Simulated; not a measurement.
**CHSi (doublet): correlated methods under varied settings at distance C2–H3 = 1.302 Å**

What do other methods and options give for CHSi (doublet) at this geometry, and how long do they take?

Computed with an electronic-structure code, Gaussian basis. Level: the settings change from run to run.

19 further runs of the same task are left out: 1 for a mislabelled method, 1 for a known fault of the program, 9 that didn't finish, 8 set aside as unsound or not needed.

## 1. What is computed

The geometry derives from a PBE0/def2-TZVP stationary point (not a proven minimum). One bond is set to the value named and the two fragments are kept rigid.

3 atoms, charge 0, spin multiplicity 2.

Atoms are counted from 1 here; the program's logs count them from 0.

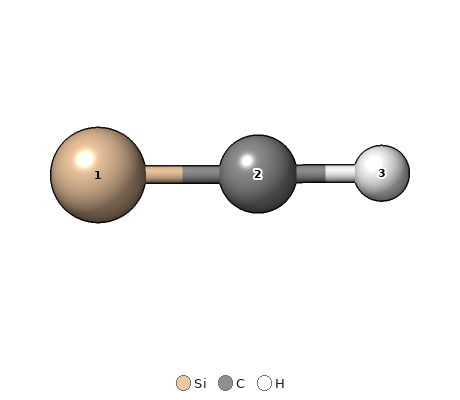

The structure; silicon light orange, carbon grey, hydrogen white; atoms are numbered from 1 in the order of the file.

## 2. BCCD on UHF/STO-3G

The input, in.yaml:

```yaml
crystal:
  periodic: [false, false, false]
  atoms:
    - {symbol: Si, position_ang: [0.000000, 0.000000, 1.555634]}
    - {symbol: C, position_ang: [0.000000, 0.000000, -0.126817]}
    - {symbol: H, position_ang: [0.000000, 0.000000, -1.428817]}
basis:
  gaussian: {orbitals: STO-3G}
magnetization: {spin_polarized: true, initial_magnetization: 1}
correlation: {method: bccd, electrons: valence}
```

Command:

```sh
> dft run in.yaml --threads 1 --pin off --events-out ev --progress --plain --max-ram 2393MiB
```

What it wrote:

```text
Functional definition: HF
  name "HF"
  cite "Fock, Z. Phys. 61, 126 (1930) doi:10.1007/BF01340294"
  parent pbe
  exchange = exact_x
  correlation = 0
169 factors; integrals over basis functions are off by at most 3.0e-5 eV
mean field evaluation 1: about -8798.5688 eV, gradient 7.0e0 eV
mean field evaluation 2: about -8798.5776 eV, gradient 7.0e0 eV
mean field evaluation 4: about -8799.0751 eV, gradient 1.6e0 eV
mean field evaluation 8: about -8799.0373 eV, gradient 6.9e-1 eV
mean field evaluation 16: about -8799.8321 eV, gradient 1.6e-6 eV
mean field evaluation 32: about -8798.2060 eV, gradient 1.3e-1 eV
mean field evaluation 64: about -8799.1128 eV, gradient 2.7e-2 eV
mean field evaluation 96: about -8799.6366 eV, gradient 2.6e0 eV
mean field evaluation 128: about -8798.7950 eV, gradient 3.1e0 eV
mean field evaluation 160: about -8798.6645 eV, gradient 3.6e0 eV
mean field evaluation 192: about -8796.6880 eV, gradient 6.2e-4 eV
mean field evaluation 224: about -8799.1436 eV, gradient 1.1e0 eV
mean field evaluation 256: about -8796.5739 eV, gradient 8.7e-4 eV
mean field evaluation 288: about -8795.9395 eV, gradient 5.3e0 eV
mean field evaluation 320: about -8799.0699 eV, gradient 2.0e-1 eV
mean field -8799.83210002 eV, -323.3878649354 hartree, gradient 2.0e-6 eV, S^2 1.359064; 13 other end points of the search recorded, 0 dependent functions left out
determinant -8799.83210002 eV, -323.3878649354 hartree, with singles and doubles -8802.87991672 eV, -323.4998701330 hartree
determinant -8799.11291445 eV, -323.3614353532 hartree, with singles and doubles -8802.86653400 eV, -323.4993783271 hartree
determinant -8798.20477832 eV, -323.3280619660 hartree, with singles and doubles -8801.17953723 eV, -323.4373823394 hartree
determinant -8796.68800471 eV, -323.2723215639 hartree, with singles and doubles -8801.04516296 eV, -323.4324441763 hartree
determinant -8796.57390451 eV, -323.2681284586 hartree, with singles and doubles -8798.48538688 eV, -323.3383741401 hartree
determinant -8799.83210002 eV, -323.3878649354 hartree, with singles and doubles -8802.91335104 eV, -323.5010988217 hartree
determinant -8799.11291445 eV, -323.3614353532 hartree, with singles and doubles -8802.85659526 eV, -323.4990130853 hartree
6 core orbitals not correlated: weight in the atoms' cores, before any rotation towards them, 1.000 or more for the frozen orbitals, at most 0.000 for the correlated occupied ones
reference -8799.83210002 eV, -323.3878649354 hartree; 5, 4 occupied and 4, 5 virtual orbitals, 169 factors
second order -1.61478024 eV of doubles, -0.00000000 eV of singles
cycle   1  -3.16424438 eV  change   -8.3e-2 eV  update   8.6e-2
cycle   2  -3.11401096 eV  change    5.0e-2 eV  update   3.3e-2
cycle   3  -3.05786452 eV  change    5.6e-2 eV  update   1.9e-2
cycle   4  -3.02067160 eV  change    3.7e-2 eV  update   1.2e-2
cycle   5  -3.00837337 eV  change    1.2e-2 eV  update   6.4e-3
cycle   6  -3.00566010 eV  change    2.7e-3 eV  update   3.3e-3
cycle   7  -3.00487556 eV  change    7.8e-4 eV  update   1.2e-3
cycle   8  -3.00468069 eV  change    1.9e-4 eV  update   4.5e-4
cycle   9  -3.00496533 eV  change   -2.8e-4 eV  update   2.3e-4
cycle  10  -3.00518167 eV  change   -2.2e-4 eV  update   1.4e-4
cycle  11  -3.00523913 eV  change   -5.7e-5 eV  update   7.1e-5
cycle  12  -3.00532336 eV  change   -8.4e-5 eV  update   3.9e-5
cycle  13  -3.00537969 eV  change   -5.6e-5 eV  update   2.1e-5
cycle  14  -3.00539019 eV  change   -1.0e-5 eV  update   8.4e-6
cycle  15  -3.00538678 eV  change    3.4e-6 eV  update   2.8e-6
WARN: the results are in doubt because among natural orbitals full CI differs from the method by -0.132 eV
Total energy: -8802.83748680 eV, -323.4983108623 hartree
In doubt: among natural orbitals full CI differs from the method by -0.132 eV
```

Wall time 0.72 s (1 thread of Arm Neoverse V1, shared host).

From the report: ⟨S²⟩ of the determinant 1.359 (pure doublet: 0.75); correlation -3.0054 eV; largest double amplitude 0.21. The determinant is far from a pure spin state, so its energy mixes those of several spin states (harmless only where they are near-degenerate, as at dissociation). Mind the lines of doubt at the end of the log.

## 3. BCCD on ROHF/cc-pVDZ

Changes to in.yaml since step 2:

```diff
@@ -7,4 +7,6 @@
 basis:
-  gaussian: {orbitals: STO-3G}
-magnetization: {spin_polarized: true, initial_magnetization: 1}
+  gaussian: {orbitals: cc-pVDZ, fitting: {mean_field: def2-universal-jkfit}, point_charges: [{charge: -0.50, position_ang: [4.301, -0.768, 0.325]}]}
+magnetization: {spin_polarized: false, initial_magnetization: 1}
 correlation: {method: bccd, electrons: valence}
+accuracy: high
+output: {forces: true}
```

Launched as before.

What it wrote:

```text
Functional definition: HF
  name "HF"
  cite "Fock, Z. Phys. 61, 126 (1930) doi:10.1007/BF01340294"
  parent pbe
  exchange = exact_x
  correlation = 0
221 factors; integrals over basis functions are off by at most 3.4e-1 eV
mean field evaluation 1: about -8903.4365 eV, gradient 1.4e1 eV
mean field evaluation 2: about -8903.9615 eV, gradient 8.3e0 eV
mean field evaluation 4: about -8904.2760 eV, gradient 5.5e-1 eV
mean field evaluation 8: about -8904.2822 eV, gradient 5.6e-8 eV
mean field evaluation 16: about -8904.2822 eV, gradient 1.4e-2 eV
mean field evaluation 32: about -8904.2778 eV, gradient 3.0e-1 eV
mean field evaluation 64: about -8901.6272 eV, gradient 6.8e-1 eV
mean field evaluation 96: about -8894.5673 eV, gradient 7.6e-4 eV
mean field evaluation 128: about -8904.2812 eV, gradient 2.1e-1 eV
mean field -8904.28220910 eV, -327.2263356451 hartree, gradient 5.6e-8 eV, S^2 0.750000; 9 other end points of the search recorded, 0 dependent functions left out
mean field evaluation 160: about -8904.4286 eV, gradient 1.9e0 eV
mean field evaluation 192: about -8901.9670 eV, gradient 1.2e-1 eV
mean field evaluation 224: about -8904.5197 eV, gradient 1.0e-1 eV
determinant -8904.28220910 eV, -327.2263356451 hartree, with singles and doubles -8910.34212115 eV, -327.4490333055 hartree
determinant -8904.19889551 eV, -327.2232739272 hartree, with singles and doubles -8910.26521231 eV, -327.4462069576 hartree
determinant -8901.63314986 eV, -327.1289845137 hartree, with singles and doubles -8908.56634283 eV, -327.3837746557 hartree
determinant -8904.28220910 eV, -327.2263356451 hartree, with singles and doubles -8910.34251378 eV, -327.4490477344 hartree
determinant -8904.19889551 eV, -327.2232739272 hartree, with singles and doubles -8910.26562166 eV, -327.4462220012 hartree
6 core orbitals not correlated: weight in the atoms' cores, before any rotation towards them, 1.000 or more for the frozen orbitals, at most 0.000 for the correlated occupied ones
reference -8904.28220910 eV, -327.2263356451 hartree; 5, 4 occupied and 26, 27 virtual orbitals, 221 factors
second order -5.21322055 eV of doubles, -0.04674872 eV of singles
cycle   1  -6.04229572 eV  change    1.8e-2 eV  update   1.0e-2
cycle   2  -6.04644238 eV  change   -4.1e-3 eV  update   3.9e-3
cycle   3  -6.04629310 eV  change    1.5e-4 eV  update   2.3e-3
cycle   4  -6.04489902 eV  change    1.4e-3 eV  update   1.5e-3
cycle   5  -6.04549325 eV  change   -5.9e-4 eV  update   8.8e-4
cycle   6  -6.04537939 eV  change    1.1e-4 eV  update   3.4e-4
cycle   7  -6.04540828 eV  change   -2.9e-5 eV  update   1.3e-4
cycle   8  -6.04541006 eV  change   -1.8e-6 eV  update   5.5e-5
cycle   9  -6.04541390 eV  change   -3.8e-6 eV  update   2.2e-5
cycle  10  -6.04541661 eV  change   -2.7e-6 eV  update   9.6e-6
cycle  11  -6.04541487 eV  change    1.7e-6 eV  update   4.1e-6
cycle  12  -6.04541327 eV  change    1.6e-6 eV  update   1.8e-6
cycle  13  -6.04541276 eV  change    5.1e-7 eV  update   7.5e-7
cycle  14  -6.04541245 eV  change    3.1e-7 eV  update   3.7e-7
cycle  15  -6.04541247 eV  change   -1.8e-8 eV  update   2.2e-7
cycle  16  -6.04541240 eV  change    6.2e-8 eV  update   1.6e-7
cycle  17  -6.04541240 eV  change    1.1e-9 eV  update   1.1e-7
cycle  18  -6.04541240 eV  change   -2.1e-9 eV  update   8.2e-8
cycle  19  -6.04541232 eV  change    8.3e-8 eV  update   6.3e-8
cycle  20  -6.04541237 eV  change   -4.4e-8 eV  update   4.7e-8
cycle  21  -6.04541238 eV  change   -1.6e-8 eV  update   3.6e-8
cycle  22  -6.04541222 eV  change    1.6e-7 eV  update   9.6e-8
cycle  23  -6.04541229 eV  change   -7.7e-8 eV  update   4.2e-8
cycle  24  -6.04541229 eV  change   4.7e-10 eV  update   1.8e-8
cycle  25  -6.04541230 eV  change   -4.9e-9 eV  update   9.6e-9
cycle  26  -6.04541230 eV  change    1.9e-9 eV  update   5.0e-9
cycle  27  -6.04541229 eV  change    2.2e-9 eV  update   3.2e-9
cycle  28  -6.04541229 eV  change  -6.4e-10 eV  update   2.2e-9
cycle  29  -6.04541229 eV  change   2.6e-11 eV  update   1.2e-9
cycle  30  -6.04541229 eV  change  -1.2e-10 eV  update  6.6e-10
the calculation of the forces begins
Total energy: -8910.32762139 eV, -327.4485004492 hartree
Atom 0 at     0.000000     0.000000     1.555634 Å, force     0.067346    -0.012026     1.120064 eV/Å
Atom 1 at     0.000000     0.000000    -0.126817 Å, force    -0.069254     0.012366    -5.478050 eV/Å
Atom 2 at     0.000000     0.000000    -1.428817 Å, force     0.029559    -0.005278     4.343494 eV/Å
Dipole moment:     0.083522    -0.014914    -0.080015 e Å
```

Wall time 3.4 s (1 thread of Arm Neoverse V1, shared host).

From the report: correlation -6.0454 eV; largest double amplitude 0.13.

## 4. CCSDT(Q)/B on ROHF/6-31G

The input, in.yaml:

```yaml
crystal:
  periodic: [false, false, false]
  atoms:
    - {symbol: Si, position_ang: [0.000000, 0.000000, 1.555634]}
    - {symbol: C, position_ang: [0.000000, 0.000000, -0.126817]}
    - {symbol: H, position_ang: [0.000000, 0.000000, -1.428817]}
basis:
  gaussian: {orbitals: 6-31G}
magnetization: {spin_polarized: false, initial_magnetization: 1}
correlation: {method: ccsdt_q_b, electrons: outside_noble_gas}
scf: {lower_state_search: full}
output: {forces: true}
```

Same command.

What it wrote:

```text
Functional definition: HF
  name "HF"
  cite "Fock, Z. Phys. 61, 126 (1930) doi:10.1007/BF01340294"
  parent pbe
  exchange = exact_x
  correlation = 0
497 factors; integrals over basis functions are off by at most 1.2e-7 eV
mean field evaluation 1: about -8902.0126 eV, gradient 1.1e1 eV
mean field evaluation 2: about -8902.0149 eV, gradient 1.1e1 eV
mean field evaluation 4: about -8902.5411 eV, gradient 2.7e0 eV
mean field evaluation 8: about -8902.5872 eV, gradient 1.0e-1 eV
mean field evaluation 16: about -8902.5755 eV, gradient 5.6e-1 eV
mean field evaluation 32: about -8902.5876 eV, gradient 4.2e-6 eV
mean field evaluation 64: about -8902.5876 eV, gradient 4.5e-2 eV
mean field evaluation 96: about -8902.5539 eV, gradient 1.7e0 eV
mean field evaluation 128: about -8902.5876 eV, gradient 8.3e-3 eV
mean field evaluation 160: about -8900.2823 eV, gradient 9.9e-1 eV
mean field evaluation 192: about -8893.1560 eV, gradient 1.7e-3 eV
mean field evaluation 224: about -8902.5872 eV, gradient 1.0e-1 eV
mean field evaluation 256: about -8896.8751 eV, gradient 1.5e1 eV
mean field -8902.58763889 eV, -327.1640613385 hartree, gradient 3.1e-6 eV, S^2 0.750000; 14 other end points of the search recorded, 0 dependent functions left out
mean field evaluation 288: about -8902.6488 eV, gradient 1.5e0 eV
determinant -8902.58763889 eV, -327.1640613385 hartree, with singles and doubles -8906.66109004 eV, -327.3137579071 hartree
determinant -8900.31692013 eV, -327.0806139632 hartree, with singles and doubles -8905.57294454 eV, -327.2737692977 hartree
determinant -8893.15599980 eV, -326.8174549949 hartree, with singles and doubles -8898.18384915 eV, -327.0022250506 hartree
6 core orbitals not correlated: weight in the atoms' cores, before any rotation towards them, 1.000 or more for the frozen orbitals, at most 0.000 for the correlated occupied ones
reference -8902.58763889 eV, -327.1640613385 hartree; 5, 4 occupied and 13, 14 virtual orbitals, 497 factors
second order -3.45990269 eV of doubles, -0.01853089 eV of singles
cycle   1  -3.74628654 eV  change   -2.7e-1 eV  update   9.4e-2
cycle   2  -4.07293285 eV  change   -3.3e-1 eV  update   4.4e-2
cycle   3  -4.24198951 eV  change   -1.7e-1 eV  update   2.4e-2
cycle   4  -4.23884434 eV  change    3.1e-3 eV  update   8.8e-3
cycle   5  -4.24709472 eV  change   -8.3e-3 eV  update   5.5e-3
cycle   6  -4.25033793 eV  change   -3.2e-3 eV  update   3.2e-3
cycle   7  -4.25090833 eV  change   -5.7e-4 eV  update   1.9e-3
cycle   8  -4.25203341 eV  change   -1.1e-3 eV  update   1.2e-3
cycle   9  -4.25267399 eV  change   -6.4e-4 eV  update   6.6e-4
cycle  10  -4.25256238 eV  change    1.1e-4 eV  update   3.0e-4
cycle  11  -4.25279159 eV  change   -2.3e-4 eV  update   1.3e-4
cycle  12  -4.25271681 eV  change    7.5e-5 eV  update   5.4e-5
cycle  13  -4.25276773 eV  change   -5.1e-5 eV  update   2.6e-5
cycle  14  -4.25277012 eV  change   -2.4e-6 eV  update   1.1e-5
cycle  15  -4.25276698 eV  change    3.1e-6 eV  update   4.6e-6
cycle  16  -4.25276329 eV  change    3.7e-6 eV  update   2.1e-6
cycle  17  -4.25276137 eV  change    1.9e-6 eV  update   9.6e-7
cycle  18  -4.25276088 eV  change    4.9e-7 eV  update   4.4e-7
perturbative correction -0.01857897 eV, -0.0006827644 hartree
the calculation of the forces begins
Total energy: -8906.85897874 eV, -327.3210301827 hartree
Atom 0 at     0.000000     0.000000     1.555634 Å, force     0.000000     0.000000     2.866571 eV/Å
Atom 1 at     0.000000     0.000000    -0.126817 Å, force     0.000000    -0.000000    -6.924684 eV/Å
Atom 2 at     0.000000     0.000000    -1.428817 Å, force    -0.000000     0.000000     4.058113 eV/Å
Dipole moment:    -0.000000    -0.000000    -0.151463 e Å
```

Wall time 13 s (1 thread of Arm Neoverse V1, shared host).

From the report: correlation -4.2713 eV; T1 0.025; largest double amplitude 0.16.

## 5. CCSDT(Q)/B on UHF/6-31G

Changes to in.yaml since step 4:

```diff
@@ -8,5 +8,3 @@
   gaussian: {orbitals: 6-31G}
-magnetization: {spin_polarized: false, initial_magnetization: 1}
+magnetization: {spin_polarized: true, initial_magnetization: 1}
 correlation: {method: ccsdt_q_b, electrons: outside_noble_gas}
-scf: {lower_state_search: full}
-output: {forces: true}
```

The command is unchanged.

What it wrote:

```text
Functional definition: HF
  name "HF"
  cite "Fock, Z. Phys. 61, 126 (1930) doi:10.1007/BF01340294"
  parent pbe
  exchange = exact_x
  correlation = 0
497 factors; integrals over basis functions are off by at most 1.2e-7 eV
mean field evaluation 1: about -8902.0081 eV, gradient 8.3e0 eV
mean field evaluation 2: about -8902.0105 eV, gradient 8.3e0 eV
mean field evaluation 4: about -8902.5983 eV, gradient 1.6e0 eV
mean field evaluation 8: about -8902.6602 eV, gradient 6.4e-1 eV
mean field evaluation 16: about -8902.8914 eV, gradient 5.9e-5 eV
mean field evaluation 32: about -8902.5820 eV, gradient 6.7e-1 eV
mean field evaluation 64: about -8902.8914 eV, gradient 3.3e-6 eV
mean field evaluation 96: about -8901.6422 eV, gradient 4.0e0 eV
mean field evaluation 128: about -8902.5704 eV, gradient 3.2e-1 eV
mean field evaluation 160: about -8902.5292 eV, gradient 6.2e-1 eV
mean field evaluation 192: about -8902.5244 eV, gradient 4.0e-1 eV
mean field evaluation 224: about -8902.8914 eV, gradient 7.2e-4 eV
mean field evaluation 256: about -8900.0747 eV, gradient 1.1e-1 eV
mean field evaluation 288: about -8901.5653 eV, gradient 4.4e0 eV
mean field evaluation 320: about -8900.8524 eV, gradient 5.7e0 eV
mean field evaluation 352: about -8896.9620 eV, gradient 1.0e1 eV
mean field evaluation 384: about -8900.3168 eV, gradient 3.9e-3 eV
mean field evaluation 416: about -8902.5847 eV, gradient 1.0e0 eV
mean field -8902.89141864 eV, -327.1752250386 hartree, gradient 1.4e-6 eV, S^2 1.188762; 10 other end points of the search recorded, 0 dependent functions left out
determinant -8902.89141864 eV, -327.1752250386 hartree, with singles and doubles -8906.67166596 eV, -327.3141465651 hartree
determinant -8901.89079933 eV, -327.1384529572 hartree, with singles and doubles -8905.50508250 eV, -327.2712754137 hartree
determinant -8900.57352346 eV, -327.0900439619 hartree, with singles and doubles -8905.42214903 eV, -327.2682276650 hartree
determinant -8900.31678922 eV, -327.0806091524 hartree, with singles and doubles -8905.56445694 eV, -327.2734573843 hartree
determinant -8900.07429265 eV, -327.0716975678 hartree, with singles and doubles -8902.99126033 eV, -327.1788941528 hartree
6 core orbitals not correlated: weight in the atoms' cores, before any rotation towards them, 1.000 or more for the frozen orbitals, at most 0.000 for the correlated occupied ones
reference -8902.89141864 eV, -327.1752250386 hartree; 5, 4 occupied and 13, 14 virtual orbitals, 497 factors
second order -2.69058893 eV of doubles, -0.00000000 eV of singles
cycle   1  -3.08358598 eV  change   -3.9e-1 eV  update   1.0e-1
cycle   2  -3.54909606 eV  change   -4.7e-1 eV  update   6.4e-2
cycle   3  -3.79319197 eV  change   -2.4e-1 eV  update   4.8e-2
cycle   4  -3.90834059 eV  change   -1.2e-1 eV  update   3.0e-2
cycle   5  -3.93975727 eV  change   -3.1e-2 eV  update   1.1e-2
cycle   6  -3.94570730 eV  change   -6.0e-3 eV  update   6.9e-3
cycle   7  -3.94179432 eV  change    3.9e-3 eV  update   4.2e-3
cycle   8  -3.94691721 eV  change   -5.1e-3 eV  update   2.6e-3
cycle   9  -3.95044868 eV  change   -3.5e-3 eV  update   1.5e-3
cycle  10  -3.94994411 eV  change    5.0e-4 eV  update   6.6e-4
cycle  11  -3.95069525 eV  change   -7.5e-4 eV  update   2.8e-4
cycle  12  -3.95079747 eV  change   -1.0e-4 eV  update   1.4e-4
cycle  13  -3.95093384 eV  change   -1.4e-4 eV  update   5.7e-5
cycle  14  -3.95095177 eV  change   -1.8e-5 eV  update   2.7e-5
cycle  15  -3.95091025 eV  change    4.2e-5 eV  update   1.2e-5
cycle  16  -3.95090223 eV  change    8.0e-6 eV  update   5.6e-6
cycle  17  -3.95090362 eV  change   -1.4e-6 eV  update   2.9e-6
cycle  18  -3.95090797 eV  change   -4.3e-6 eV  update   1.6e-6
cycle  19  -3.95091141 eV  change   -3.4e-6 eV  update   8.5e-7
cycle  20  -3.95091213 eV  change   -7.2e-7 eV  update   4.1e-7
perturbative correction -0.01675158 eV, -0.0006156092 hartree
Total energy: -8906.85908235 eV, -327.3210339905 hartree
```

It took 4.8 s on 1 thread of Arm Neoverse V1, shared host.

From the report: ⟨S²⟩ of the determinant 1.189 (pure doublet: 0.75); correlation -3.9677 eV; T1 0.088; largest double amplitude 0.19.

[end of part 1 of 2]
